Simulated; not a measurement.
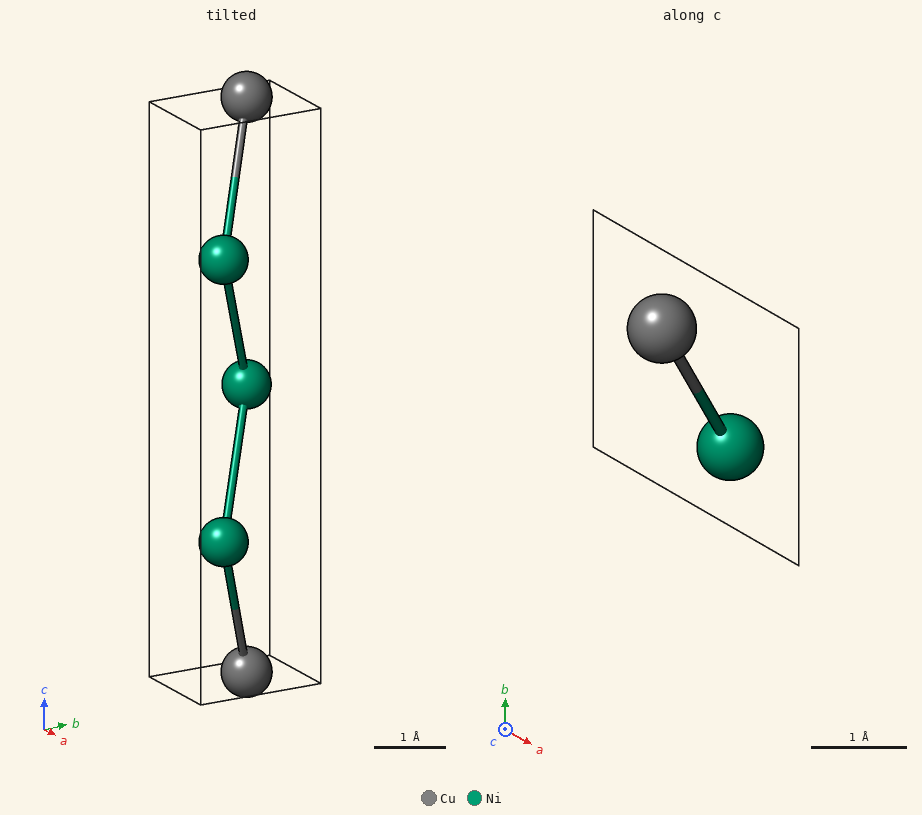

The structure above is drawn in ball-and-stick style and viewed slightly off an axis and along the c axis. The conventional unit cell is outlined; an atom on or near a face, edge or corner is repeated at each equivalent position. Cell: a = 2.50 Å, b = 2.50 Å, c = 8.26 Å, α = 90.00°, β = 90.00°, γ = 120.00°.

Origin of the cell: a structure type filled with these elements by a generator (whether the compound takes this form wasn't checked). Earlier steps of the study, as a rule a relaxation of our own, may have changed the cell and positions, so they can lie some per cent off the listed ones. It went into a calculation with the program.

**Describe the arrangement of the atoms.**

The material is CuNi3. Its lattice is primitive hexagonal, its space group P-6m2 (No. 187). In the cell are 1 Cu, 3 Ni, which makes 1 formula unit. Cu is coordinated by six Cu and six Ni in an anticuboctahedral arrangement (about 2.5 Å to Cu, 2.5 Å to Ni). Ni takes two kinds of site: 1d with twelve Ni in an anticuboctahedral arrangement at about 2.5 Å; 2i with nine Ni and three Cu in an anticuboctahedral arrangement (about 2.5 Å to Ni, 2.5 Å to Cu). The bonds build a three-dimensional framework.

Results below were computed with DFT PBE, scalar-relativistic, plane waves, PAW; the settings were wavefunction cutoff 420 eV, Brillouin-zone sampling on a 24×24×6 mesh, Gaussian smearing of 0.1 eV, collinear spins.

**Which atoms carry magnetic moments in this run, and how do they order?**

The state reached is ferromagnetic. Sizes: Ni 0.5 to 0.7 μB; net moment 1.6 μB in the run's cell of 4 atoms.

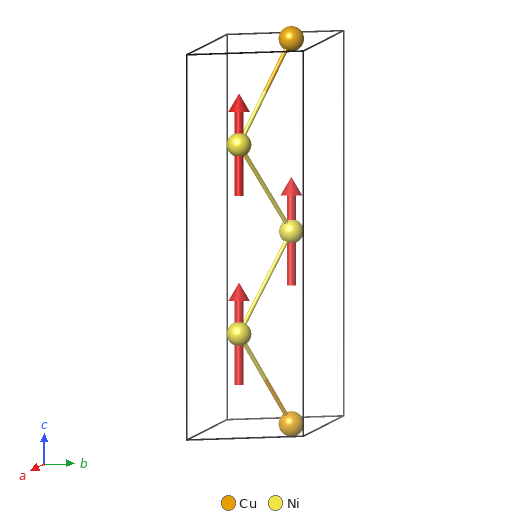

Site moments above 0.25 μB as arrows, small induced ones on non-metal atoms left out (red along the largest or up, blue against, purple across). The run's cell of 4 atoms is drawn.

**Does it come out as a metal, or with a gap?**

A metal: bands cross the Fermi level.

**Give the Bader charge of each element.**

Cu +0.03 e; Ni -0.02 to +0.01 e.

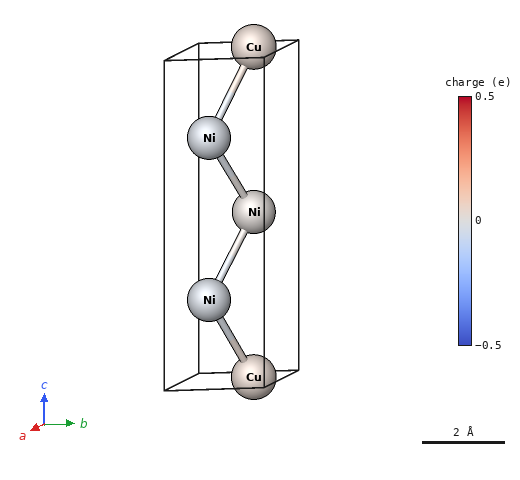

The atoms coloured by those charges. The run's cell of 4 atoms is drawn.

**Has the structure come to rest?**

Yes. All forces vanish to within 0.01 eV/Å. The pressure is 0.0 GPa, close to zero.

Run time: a run of the calculation behind this (4 atoms in its input, 2 SCF iterations) needed 4.9 min (wall time) on one thread of Arm Neoverse V2, with a peak memory of 0.94 GiB. The command was `dft run input.yaml --threads 1 --pin off --max-ram 2560MiB --backend cpu --events-out ev --progress --plain --runs-dir out`. The host was shared, and the program was a development build.
